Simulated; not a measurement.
**Geometry relaxation, with input and output: Ga₂Pt**

Ga₂Pt (Fm-3m, 3 atoms in the cell), computed with DFT LDA, scalar-relativistic, plane waves, PAW, no spin polarisation.

The structure derives from an entry of the Crystallography Open Database. It belongs to a series of runs on one base structure; here: relaxed at 6 GPa. Figures and captions count atoms from 1; the log counts them from 0 in places.

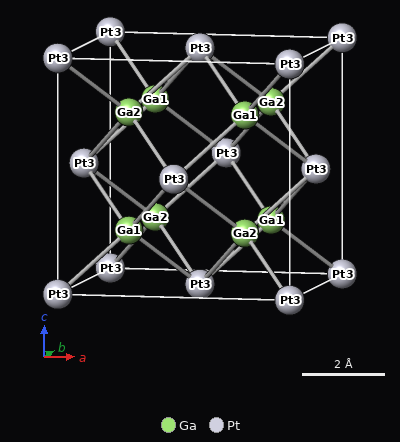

Fig. 1: The input geometry (ball-and-stick view of the cell 4 times as large as that of the calculation, set on its symmetry axes, seen slightly off an axis; atoms are numbered from 1 in the order of the input). An atom can appear more than once, as a periodic image.

Summary

```json
{"quantity": "outcome", "value": "converged"}
{"quantity": "space group (tolerance 0.01 Å)", "value": "Fm-3m (225)"}
{"quantity": "electrons treated", "value": "44"}
{"quantity": "free energy", "value": "−19660.7136 eV"}
{"quantity": "Fermi energy", "value": "14.617 eV"}
{"quantity": "gap on the k-point mesh", "value": "none (metallic)"}
{"quantity": "pressure", "value": "6.00 GPa"}
{"quantity": "final volume", "value": "48.67 Å³"}
{"quantity": "largest force (length of the vector) at the end", "value": "under 0.001 eV/Å"}
{"quantity": "final cell", "value": "a = 4.098 Å, b = 4.098 Å, c = 4.098 Å, α = 60.00°, β = 60.00°, γ = 60.00°"}
{"quantity": "hardware", "value": "1 thread of Arm Neoverse V2, 24 GiB of memory available, shared host"}
{"quantity": "wall time", "value": "20 s"}
{"quantity": "peak memory", "value": "0.38 GiB"}
```

Notes

Results for this metal are sensitive to the k-point mesh. Spin–orbit coupling is left out, which matters for Pt. The cell was relaxed to the target pressure of the input; what is minimised is then the enthalpy E + pV.

Input file
```yaml
crystal:
  lattice:
    - [0.0, 2.9222661592, 2.9222661592]
    - [2.9222661592, 0.0, 2.9222661592]
    - [2.9222661592, 2.9222661592, 0.0]
  atoms:
    - { symbol: Ga, position: [0.25, 0.25, 0.25] }
    - { symbol: Ga, position: [0.75, 0.75, 0.75] }
    - { symbol: Pt, position: [0.0, 0.0, 0.0] }
basis:
  ecutwfc: 420
kpoints:
  mp_grid: { grid: [12, 12, 12] }
hamiltonian:
  xc: lda
scf:
  occupations: { method: fermi_dirac, width: 0.15 }
output:
  forces: true
  stress: true
  eigenvalues: true
relax:
  adjacent_minimum: "off"
  f_tol: 0.001
  max_steps: 60
  cell: { stress_tol: 0.02, p_target: 6.0 }
```

Command:
```bash
dft run input.yaml --threads 1 --pin off --max-ram 3072MiB --backend cpu --events-out ev --progress --plain --runs-dir out
```

Log
```
Engine: dft, aarch64-unknown-linux-gnu
Pseudopotentials: kind: paw
Pseudopotential: Ga, paw, valence charge 13, recommended cutoff 420 eV (normal), Ga.paw
Pseudopotential: Pt, paw, valence charge 18, recommended cutoff 420 eV (normal), Pt.paw
Functional definition: SPW92
  exchange = slater_x
  correlation = pw_c
Crystal: 3 atoms, lattice volume = 49.910 Å³
Basis set: ecut = 420 eV, 941 PW (Γ)
Bands: 27, of which v1, the nominal top of the filled ones, is band 22 counted from 1 (21 counted from 0)
Symmetry: 48 space group operations
Space group: Fm-3m (ITA 225), of the structure as read, at distance tolerance 3.7e-5 Å
k-points: 72 of 1728
Non-local potential: Ga, projectors of the file, l = 0: 2, l = 1: 2, l = 2: 3, l = 3: 1
Non-local potential: Pt, projectors of the file, l = 0: 3, l = 1: 2, l = 2: 2, l = 3: 1
PAW form: soft (Blöchl's): semilocal exchange-correlation on the pseudo side does not see the compensation charge
PAW frozen core: Ga, regenerated for the run's functional, and the local potential with it (the file was generated under x = pbe(κ = 0.804, μ = 0.2195149727645171), c = pbe(β = 0.06672455060314922))
PAW frozen core: Pt, regenerated for the run's functional, and the local potential with it (the file was generated under x = pbe(κ = 0.804, μ = 0.2195149727645171), c = pbe(β = 0.06672455060314922))
PAW one-centre angular grid: Ga, 590 points (default); XC on 64 Gauss nodes
PAW one-centre angular grid: Pt, 590 points (default); XC on 64 Gauss nodes
Initial density: superposition of atomic densities (neutral atoms: chi_scale 0, normalization atom), corrected by the library's trained network
Initial wavefunctions: pseudopotential atomic-orbital guess
Functional: x = slater, c = lda
SCF iter   1: F=—  HF=-19660.746545 eV  |F-HF|=—  |Δ(HF+E_count)|=         —  Δρ=6.20e-3  dr2=9.83e-3  ethr=1.77e-3  ⟨swp⟩=5.1  Hψ=7399  notcnv=0
preconditioner: auto → LDOS  [metal: Δε(μ)=0.053 eV  Ē_g=15.089 eV  σ=0.150 eV  W_gap=0.09  n_scr=14 (ndim 8)  ℏωp=31.5 eV  f_vac=0.035  D(μ)=1.12/eV (n_scr^D=8)  β→1.0]
SCF iter   2: F=—  HF=-19660.747201 eV  |F-HF|=—  |Δ(HF+E_count)|=   6.56e-4  Δρ=3.34e-3  dr2=3.20e-3  ethr=2.23e-5  ⟨swp⟩=2.0  Hψ=3811  notcnv=0
SCF iter   3: F=—  HF=-19660.744261 eV  |F-HF|=—  |Δ(HF+E_count)|=   2.94e-3  Δρ=1.26e-3  dr2=3.30e-4  ethr=7.28e-6  ⟨swp⟩=2.0  Hψ=3236  notcnv=0
SCF iter   4: F=—  HF=-19660.743954 eV  |F-HF|=—  |Δ(HF+E_count)|=   3.07e-4  Δρ=2.44e-4  dr2=1.93e-5  ethr=7.49e-7  ⟨swp⟩=2.1  Hψ=2900  notcnv=0
SCF iter   5: F=—  HF=-19660.743947 eV  |F-HF|=—  |Δ(HF+E_count)|=   7.39e-6  Δρ=3.73e-5  dr2=3.79e-7  ethr=4.38e-8  ⟨swp⟩=2.0  Hψ=3214  notcnv=0
SCF iter   6: F=-19660.743947 eV  HF=-19660.743947 eV  |F-HF|=1.32e-9  |Δ(HF+E_count)|=   6.91e-8  Δρ=4.26e-6  dr2=5.57e-9  ethr=2.27e-10  ⟨swp⟩=5.2  Hψ=7987  notcnv=0
SCF 1 converged in 6 iterations: F = -19660.743947 eV  dr2 = 5.57e-9
  greatest PAW one-centre occupation: 1.000 electrons in one spin orbital (limit 2), on the Pt atom at site 2 (counted from 0), in its partial waves of l = 0
relax step   1: F+E_penalty+E_count = -19660.74394703 eV  Δ(F+E_penalty+E_count) = +0.000e0 eV  max|allowed force component| = 2.159e-17 eV/Å  Δτ_max = 0.0000 Å  P = +1.984 GPa  Ω = 49.910 Å³  (6 SCF iters, dr2 threshold 1.00e-7 eV, accepted)
Crystal: 3 atoms, lattice volume = 48.249 Å³
Initial density: handed on by an earlier stage of this run
Initial wavefunctions: those handed on with the density
iter 1 solved again at ethr=1.54e-5 eV; its pass at ethr=3.10e-3 eV (dr2=6.76e-3 eV) is discarded
SCF iter   1: F=—  HF=-19660.697756 eV  |F-HF|=—  |Δ(HF+E_count)|=         —  Δρ=3.26e-3  dr2=6.84e-3  ethr=1.54e-5  ⟨swp⟩=1.2  Hψ=9257  notcnv=0
preconditioner: auto → LDOS  [metal: Δε(μ)=0.120 eV  Ē_g=15.343 eV  σ=0.150 eV  W_gap=0.19  n_scr=14 (ndim 8)  ℏωp=32.1 eV  f_vac=0.029  D(μ)=1.05/eV (n_scr^D=8)  β→1.0]
SCF iter   2: F=—  HF=-19660.696709 eV  |F-HF|=—  |Δ(HF+E_count)|=   1.05e-3  Δρ=2.06e-3  dr2=2.33e-3  ethr=1.54e-5  ⟨swp⟩=2.0  Hψ=2515  notcnv=0
SCF iter   3: F=—  HF=-19660.696166 eV  |F-HF|=—  |Δ(HF+E_count)|=   5.43e-4  Δρ=3.36e-4  dr2=5.98e-5  ethr=5.30e-6  ⟨swp⟩=2.0  Hψ=3447  notcnv=0
SCF iter   4: F=—  HF=-19660.696150 eV  |F-HF|=—  |Δ(HF+E_count)|=   1.61e-5  Δρ=6.51e-5  dr2=1.20e-6  ethr=1.36e-7  ⟨swp⟩=2.0  Hψ=3233  notcnv=0
SCF iter   5: F=-19660.696149 eV  HF=-19660.696149 eV  |F-HF|=2.90e-7  |Δ(HF+E_count)|=   9.41e-7  Δρ=2.46e-5  dr2=1.83e-7  ethr=6.82e-10  ⟨swp⟩=6.0  Hψ=9056  notcnv=0
SCF 2 converged in 5 iterations: F = -19660.696149 eV  dr2 = 1.83e-7
relax step   2: F+E_penalty+E_count = -19660.69614877 eV  Δ(F+E_penalty+E_count) = +4.780e-2 eV  max|allowed force component| = 6.708e-17 eV/Å  Δτ_max = 0.0000 Å  P = +7.533 GPa  Ω = 48.249 Å³  energy of the carried Pulay correction = +5.178e-4 eV  (5 SCF iters, dr2 threshold 3.00e-7 eV, accepted)
Crystal: 3 atoms, lattice volume = 48.697 Å³
iter 1 solved again at ethr=8.85e-7 eV; its pass at ethr=3.10e-3 eV (dr2=3.89e-4 eV) is discarded
SCF iter   1: F=—  HF=-19660.714900 eV  |F-HF|=—  |Δ(HF+E_count)|=         —  Δρ=8.83e-4  dr2=5.12e-4  ethr=8.85e-7  ⟨swp⟩=2.0  Hψ=9161  notcnv=0
preconditioner: auto → LDOS  [metal: Δε(μ)=0.121 eV  Ē_g=15.276 eV  σ=0.150 eV  W_gap=0.20  n_scr=14 (ndim 8)  ℏωp=31.9 eV  f_vac=0.035  D(μ)=1.06/eV (n_scr^D=8)  β→1.0]
SCF iter   2: F=—  HF=-19660.714823 eV  |F-HF|=—  |Δ(HF+E_count)|=   7.70e-5  Δρ=5.66e-4  dr2=1.78e-4  ethr=8.85e-7  ⟨swp⟩=2.0  Hψ=2519  notcnv=0
SCF iter   3: F=—  HF=-19660.714781 eV  |F-HF|=—  |Δ(HF+E_count)|=   4.21e-5  Δρ=9.28e-5  dr2=4.82e-6  ethr=4.04e-7  ⟨swp⟩=2.0  Hψ=3419  notcnv=0
SCF iter   4: F=-19660.714780 eV  HF=-19660.714780 eV  |F-HF|=8.87e-8  |Δ(HF+E_count)|=   1.21e-6  Δρ=1.34e-5  dr2=5.77e-8  ethr=6.82e-10  ⟨swp⟩=3.1  Hψ=8622  notcnv=0
SCF 3 converged in 4 iterations: F = -19660.714780 eV  dr2 = 5.77e-8
relax step   3: F+E_penalty+E_count = -19660.71477989 eV  Δ(F+E_penalty+E_count) = -1.863e-2 eV  max|allowed force component| = 1.696e-16 eV/Å  Δτ_max = 0.0000 Å  P = +5.921 GPa  Ω = 48.697 Å³  energy of the carried Pulay correction = +3.766e-4 eV  (4 SCF iters, dr2 threshold 3.00e-7 eV, accepted)
Crystal: 3 atoms, lattice volume = 48.675 Å³
iter 1 solved again at ethr=1.99e-9 eV; its pass at ethr=3.10e-3 eV (dr2=8.74e-7 eV) is discarded
SCF iter   1: F=—  HF=-19660.713965 eV  |F-HF|=—  |Δ(HF+E_count)|=         —  Δρ=4.09e-5  dr2=1.03e-6  ethr=1.99e-9  ⟨swp⟩=2.0  Hψ=8900  notcnv=0
preconditioner: auto → LDOS  [metal: Δε(μ)=0.121 eV  Ē_g=15.280 eV  σ=0.150 eV  W_gap=0.20  n_scr=14 (ndim 8)  ℏωp=31.9 eV  f_vac=0.035  D(μ)=1.06/eV (n_scr^D=8)  β→1.0]
SCF iter   2: F=—  HF=-19660.713965 eV  |F-HF|=—  |Δ(HF+E_count)|=   9.07e-8  Δρ=3.14e-5  dr2=4.76e-7  ethr=1.99e-9  ⟨swp⟩=2.0  Hψ=3239  notcnv=0
SCF iter   3: F=—  HF=-19660.713965 eV  |F-HF|=—  |Δ(HF+E_count)|=   1.97e-7  Δρ=6.26e-6  dr2=1.29e-8  ethr=3.54e-11  ⟨swp⟩=3.2  Hψ=8652  notcnv=0
SCF iter   4: F=-19660.713965 eV  HF=-19660.713965 eV  |F-HF|=5.93e-10  |Δ(HF+E_count)|=   1.08e-8  Δρ=1.07e-6  dr2=5.60e-10  ethr=2.94e-11  ⟨swp⟩=4.1  Hψ=6615  notcnv=0
SCF 4 converged in 4 iterations: F = -19660.713965 eV  dr2 = 5.60e-10
relax step   4: F+E_penalty+E_count = -19660.71396475 eV  Δ(F+E_penalty+E_count) = +8.151e-4 eV  max|allowed force component| = 1.419e-16 eV/Å  Δτ_max = 0.0000 Å  P = +5.999 GPa  Ω = 48.675 Å³  energy of the carried Pulay correction = +3.835e-4 eV  (4 SCF iters, dr2 threshold 1.56e-8 eV, accepted)
Initial wavefunctions: pseudopotential atomic-orbital guess (no wavefunctions were taken with the density)
iter 1 solved again at ethr=1.60e-8 eV; its pass at ethr=3.10e-3 eV (dr2=7.04e-6 eV) is discarded
SCF iter   1: F=—  HF=-19660.713581 eV  |F-HF|=—  |Δ(HF+E_count)|=         —  Δρ=3.89e-5  dr2=1.62e-7  ethr=1.60e-8  ⟨swp⟩=3.8  Hψ=13365  notcnv=0
SCF iter   2: F=—  HF=-19660.713585 eV  |F-HF|=—  |Δ(HF+E_count)|=   3.28e-6  Δρ=1.87e-5  dr2=8.80e-8  ethr=3.68e-10  ⟨swp⟩=2.0  Hψ=3521  notcnv=0
SCF iter   3: F=—  HF=-19660.713585 eV  |F-HF|=—  |Δ(HF+E_count)|=   8.19e-8  Δρ=1.15e-5  dr2=3.76e-8  ethr=2.00e-10  ⟨swp⟩=2.0  Hψ=3240  notcnv=0
SCF iter   4: F=—  HF=-19660.713585 eV  |F-HF|=—  |Δ(HF+E_count)|=   4.09e-8  Δρ=3.78e-6  dr2=3.91e-9  ethr=8.55e-11  ⟨swp⟩=2.0  Hψ=2670  notcnv=0
SCF iter   5: F=—  HF=-19660.713585 eV  |F-HF|=—  |Δ(HF+E_count)|=   4.85e-9  Δρ=5.96e-7  dr2=1.06e-10  ethr=8.89e-12  ⟨swp⟩=2.0  Hψ=3032  notcnv=0
SCF iter   6: F=-19660.713585 eV  HF=-19660.713585 eV  |F-HF|=3.64e-12  |Δ(HF+E_count)|=  1.27e-10  Δρ=5.37e-8  dr2=8.94e-13  ethr=1.00e-12  ⟨swp⟩=4.9  Hψ=9819  notcnv=0
SCF 5 converged in 6 iterations: F = -19660.713585 eV  dr2 = 8.94e-13
relax step   5: F+E_penalty+E_count = -19660.71358450 eV  Δ(F+E_penalty+E_count) = +3.802e-4 eV  max|allowed force component| = 1.511e-16 eV/Å  Δτ_max = 0.0000 Å  P = +6.002 GPa  Ω = 48.675 Å³  stress off target by 1.50e-3 GPa  SCF on the basis re-selected at this cell (its energy is not comparable with the rows above)  (6 SCF iters)
```

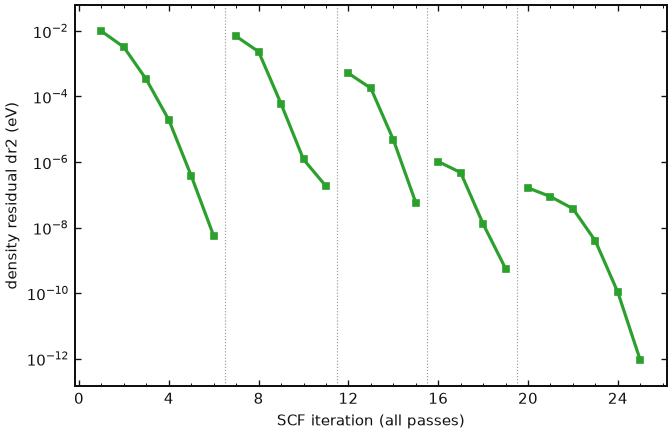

Fig. 2: Convergence of the self-consistent field: density residual dr2 against the SCF iteration. The dotted lines part the SCF passes of the relaxation: geometry steps, rejected trials and re-solves on a re-selected basis. The 5 passes take 4 to 6 iterations each, 25 in all.

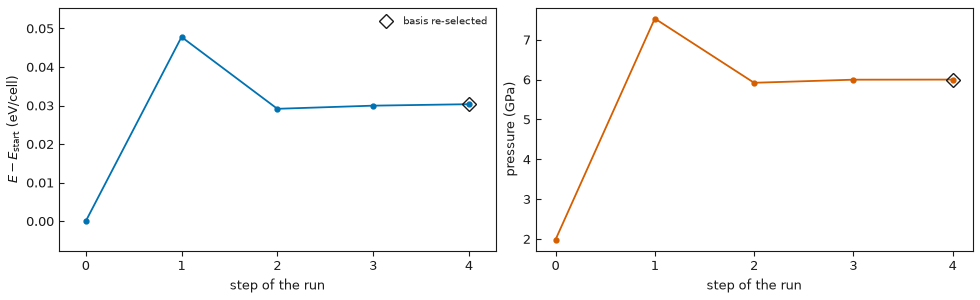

Fig. 3: Progress of the relaxation, step by step (the first geometry is step 0 here and step 1 in the log).

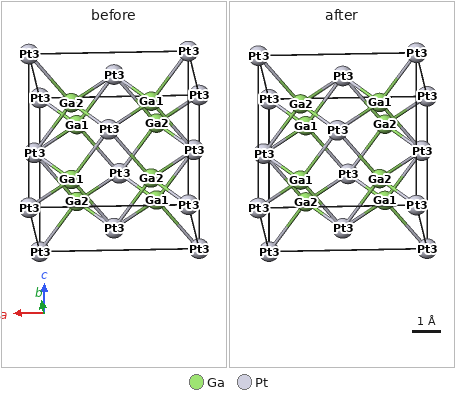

Fig. 4: Before (left) and after (right) the relaxation, at one scale (ball-and-stick view of the cell 4 times as large as that of the calculation, set on its symmetry axes, seen at an oblique angle). The energy rises by 30.0 meV per cell of the calculation in 3 geometry steps. With the target pressure of 6 GPa, the enthalpy E + pV changes by −16.3 meV per cell of the calculation. All forces vanish by symmetry, so only the cell relaxes. The pressure goes from 1.98 to 6.00 GPa. No atom moves by more than 0.005 Å relative to the cell. The drawn cell changes as follows: a = b = c 5.845 → 5.796 Å (−0.8 %); the volume changes by −2.5 %. Distances before and after: Ga1–Pt3 2.531 → 2.510 Å. The space group stays Fm-3m (No. 225). A last SCF at the same geometry on a re-selected plane-wave basis shifts the energy by +0.4 meV per cell of the calculation. (Atoms are counted from 1 in the order of the input.)

```
basis re-selected at this cell: Δ(F+E_penalty+E_count) = +3.802e-4 eV, ΔP = +0.003 GPa vs the last step (what re-selecting the basis moved, of the pressure what is left beyond the Pulay correction that the steps carried, after the strain that the cell walked since its last selection, with what the two solves' SCF thresholds leave and, on support functions, any second-order correction that the steps lacked; it is no measure of the basis error at this ecutwfc). This SCF's stress stands 1.50e-3 GPa from its target on what of the cell is left free (relax.cell.stress_tol is 2.00e-2 GPa) and its largest allowed force component is 1.51e-16 eV/Å (relax.f_tol is 1.00e-3 eV/Å): within both
SCF converged after 6 iterations
Free energy (F): -19660.713585 eV
Harris-Foulkes:  -19660.713585 eV  (|F-HF|=3.64e-12)
Internal energy: -19660.634409 eV  (E = F + TS)
E sigma→0 (E₀):  -19660.673997 eV
Entropy (-TS):   -0.079176 eV (-26.392 meV/atom)
Fermi energy:    14.616565 eV
--- Per-component energies (eV) ---
  E_band       = -248.652777
  E_kinetic    = 877.774884
  E_local      = -5434.884067  (includes V_loc(G=0)·N_el)
  E_nonlocal   = 1059.768550
  E_hartree    = 2399.417313
  E_xc         = -401.611867
  E_vxc        = -424.639873  (∫ρ·V_xc dr)
  E_paw        = -13004.672556  (= ΣΔE_a)
  E_vpaw       = -1125.506796  (= ΣTr[D̂ρ^β])
  E_aug_tail   = -0.000037  (compensation charges beyond the density's cutoff)
  E_ewald      = -5160.347459
  E_core_change = 3.920829  (= ΣΔE_core)
  E_smearing   = -0.079176  (= −TS)
  E_closure    = 0.000000  (closes the sum)
  Σ components = -19660.713585   (vs F -19660.713585, Δ=0.00e0)
--- Forces (eV/Å), atoms counted from 1 ---
  atom   1  Ga    -0.00000000    -0.00000000     0.00000000
  atom   2  Ga     0.00000000    -0.00000000    -0.00000000
  atom   3  Pt    -0.00000000     0.00000000     0.00000000
  max |Σ_I F_I| component: 4.63e-17 eV/Å
--- Stress (GPa, compression-positive) ---
        6.001500       0.000000       0.000000
       -0.000000       6.001500      -0.000000
        0.000000       0.000000       6.001500
  P = ⅓ Tr σ = 6.0015 GPa (60.015 kbar)
--- Band table (eV; the first three rows and the last of 72) ---
  k-point 0: bands = ["-84.4306", "-38.5958", "-38.5958", "-38.5958", "-0.6235", "-0.6235", "-0.4958", "-0.4958", "-0.4958", "-0.2981", "-0.2981", "-0.2981", "-0.1337", "-0.1337", "2.9306", "9.2023", "9.2023", "9.2023", "11.0835", "11.0835", "14.8939", "20.0564", "20.0564", "20.0564", "20.1181", "20.1181", "20.1181"]
  k-point 1: bands = ["-84.4306", "-38.5961", "-38.5959", "-38.5959", "-0.6151", "-0.6151", "-0.4991", "-0.4926", "-0.4926", "-0.3013", "-0.3013", "-0.2974", "-0.1425", "-0.1425", "3.0344", "9.0650", "9.2476", "9.2476", "11.0600", "11.0600", "15.0500", "18.1992", "19.1928", "19.1928", "20.5739", "20.6396", "20.6396"]
  k-point 2: bands = ["-84.4306", "-38.5967", "-38.5960", "-38.5960", "-0.5903", "-0.5903", "-0.5046", "-0.4832", "-0.4832", "-0.3105", "-0.3105", "-0.2995", "-0.1681", "-0.1681", "3.3412", "8.7201", "9.3691", "9.3691", "11.0090", "11.0090", "15.0695", "16.7420", "18.2837", "18.2837", "20.0738", "20.5730", "20.5730"]
  k-point 71: bands = ["-84.4305", "-38.5983", "-38.5983", "-38.5972", "-0.5110", "-0.5095", "-0.5095", "-0.4594", "-0.3864", "-0.3864", "-0.3698", "-0.3091", "-0.2645", "-0.2645", "7.4244", "7.4244", "8.9210", "9.2212", "10.8625", "11.3949", "11.5893", "11.5893", "13.6120", "19.7974", "19.7974", "22.1514", "22.1537"]
--- Relaxed structure (4 steps of the walk, 4 accepted, 1 SCFs on fresh bases) ---
  F+E_penalty+E_count = -19660.71358450 eV   max|allowed force component| = 1.511e-16 eV/Å   (the final SCF, on the basis selected at the relaxed cell)
  cell:  # Å, volume = 48.6750 Å³
    - [-4.331066227961251e-34, 2.897957095077983, 2.897957095077983]
    - [2.897957095077983, -5.286448484129174e-34, 2.897957095077983]
    - [2.897957095077983, 2.897957095077983, -1.9744566627470404e-34]
  atoms:
    - { symbol: Ga, position: [0.24999999999999997, 0.24999999999999997, 0.24999999999999997] }
    - { symbol: Ga, position: [0.75, 0.75, 0.75] }
    - { symbol: Pt, position: [3.4096868719963407e-35, -2.2883804510043628e-37, -7.574539292824084e-35] }
```

Trajectory as extended XYZ (Å, eV, eV/Å), 5 frames, from step=1 to step=5
```
3
Lattice="0.0000 2.9223 2.9223 2.9223 0.0000 2.9223 2.9223 2.9223 0.0000" Properties=species:S:1:pos:R:3:forces:R:3 step=1 energy=-19660.74395 pressure_GPa=1.98
Ga    1.4611    1.4611    1.4611    0.0000   0.0000   0.0000
Ga    4.3834    4.3834    4.3834    0.0000   0.0000   0.0000
Pt    0.0000    0.0000    0.0000    0.0000   0.0000   0.0000
3
Lattice="0.0000 2.8895 2.8895 2.8895 0.0000 2.8895 2.8895 2.8895 0.0000" Properties=species:S:1:pos:R:3:forces:R:3 step=2 energy=-19660.69615 pressure_GPa=7.53
Ga    1.4447    1.4447    1.4447    0.0000   0.0000   0.0000
Ga    4.3342    4.3342    4.3342    0.0000   0.0000   0.0000
Pt    0.0000    0.0000    0.0000    0.0000   0.0000   0.0000
3
Lattice="0.0000 2.8984 2.8984 2.8984 0.0000 2.8984 2.8984 2.8984 0.0000" Properties=species:S:1:pos:R:3:forces:R:3 step=3 energy=-19660.71478 pressure_GPa=5.92
Ga    1.4492    1.4492    1.4492    0.0000   0.0000   0.0000
Ga    4.3476    4.3476    4.3476    0.0000   0.0000   0.0000
Pt    0.0000    0.0000    0.0000    0.0000   0.0000   0.0000
3
Lattice="0.0000 2.8980 2.8980 2.8980 0.0000 2.8980 2.8980 2.8980 0.0000" Properties=species:S:1:pos:R:3:forces:R:3 step=4 energy=-19660.71396 pressure_GPa=6.00
Ga    1.4490    1.4490    1.4490    0.0000   0.0000   0.0000
Ga    4.3469    4.3469    4.3469    0.0000   0.0000   0.0000
Pt    0.0000    0.0000    0.0000    0.0000   0.0000   0.0000
3
Lattice="0.0000 2.8980 2.8980 2.8980 0.0000 2.8980 2.8980 2.8980 0.0000" Properties=species:S:1:pos:R:3:forces:R:3 step=5 energy=-19660.71359 pressure_GPa=6.00
Ga    1.4490    1.4490    1.4490    0.0000   0.0000   0.0000
Ga    4.3469    4.3469    4.3469    0.0000   0.0000   0.0000
Pt    0.0000    0.0000    0.0000    0.0000   0.0000   0.0000
```
